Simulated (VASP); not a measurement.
# Bands of TlBr along high-symmetry lines, by element

TlBr (space group Pm3̄m, No. 221), with a = 3.980 Å. A PBE calculation by VASP (10 × 10 × 10 k-points). The size of the dots shows how much of each state lies on each element, as shares of the weight projected on atoms.

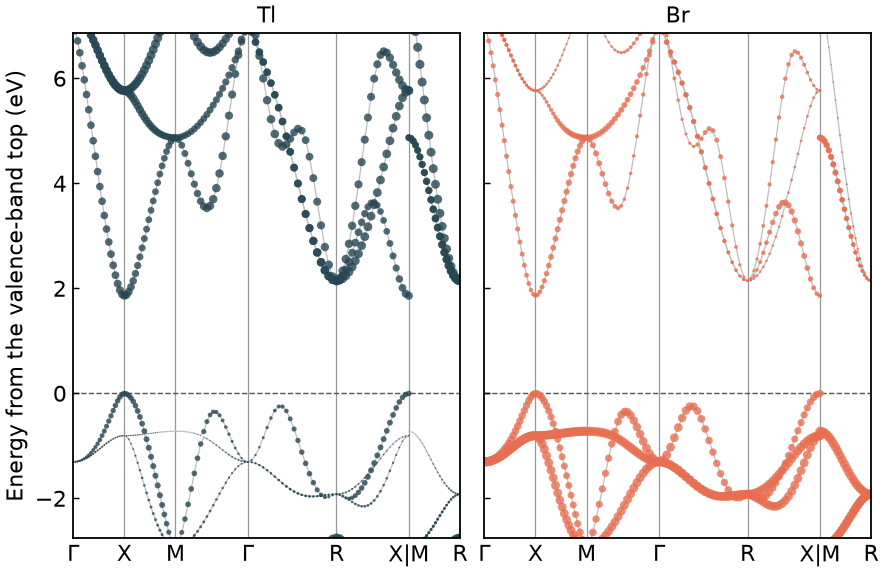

At the valence-band top, at X, 63 % of the weight lies on Br and 37 % on Tl. At the conduction-band bottom, at X, 78 % of the weight lies on Tl and 22 % on Br. Both band edges lie at X on this path. The gap is 1.86 eV and direct on this path, to within 0.01 eV. Gaps from PBE tend to fall short of measured ones, often by a third or more. The run leaves out spin–orbit coupling, which for Tl splits and shifts bands noticeably.

Run time: 50 s on 4 MPI ranks of AMD EPYC 7R43 (Zen 3), shared host (VASP, SCF and bands, PBE, TlBr, 2 atoms, k-mesh 10×10×10, cutoff 400 eV).
